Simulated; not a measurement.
# NaGdSe₂: which moments are parallel?

NaGdSe₂ in the trigonal space group R3̄m. Collinear spins, LDA+U. Red arrows stand for moments up, blue ones for moments down; the arrows' direction in space is only a way to draw them. Other atoms are drawn small. Thin lines mark a cell that repeats in the calculation.

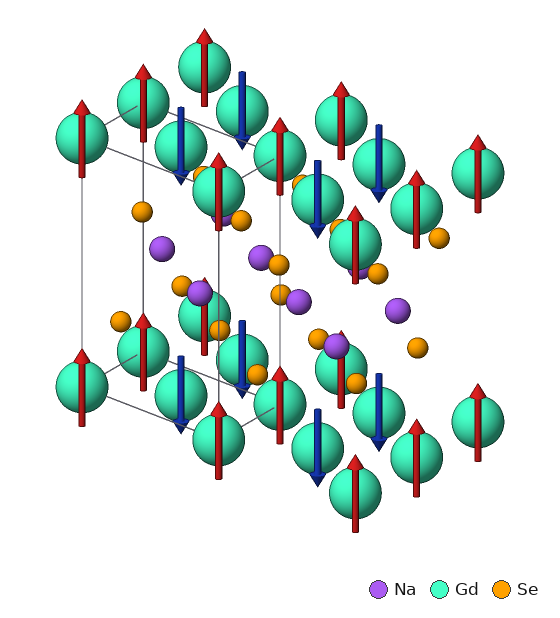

The Gd atoms carry 7.01 μB each, as the program attributes them to the atoms. Counted once each, as many moments point up as down, so the order is antiferromagnetic; the picture shows some atoms more than once. Seen from any one Gd atom, of the 6 Gd at 4.17 Å, 2 are parallel and 4 antiparallel. Whether this order is the lowest in energy takes runs of other orders to tell.

The run (SCF and magnetic anisotropy, from a saved state, LDA+U, spin-polarised, NaGdSe2, 8 atoms, k-mesh 8×8×4, cutoff 420 eV) took 2.8 min on 4 threads of AMD EPYC 7R43 (Zen 3), shared host. The earlier runs whose files it reads are not counted.
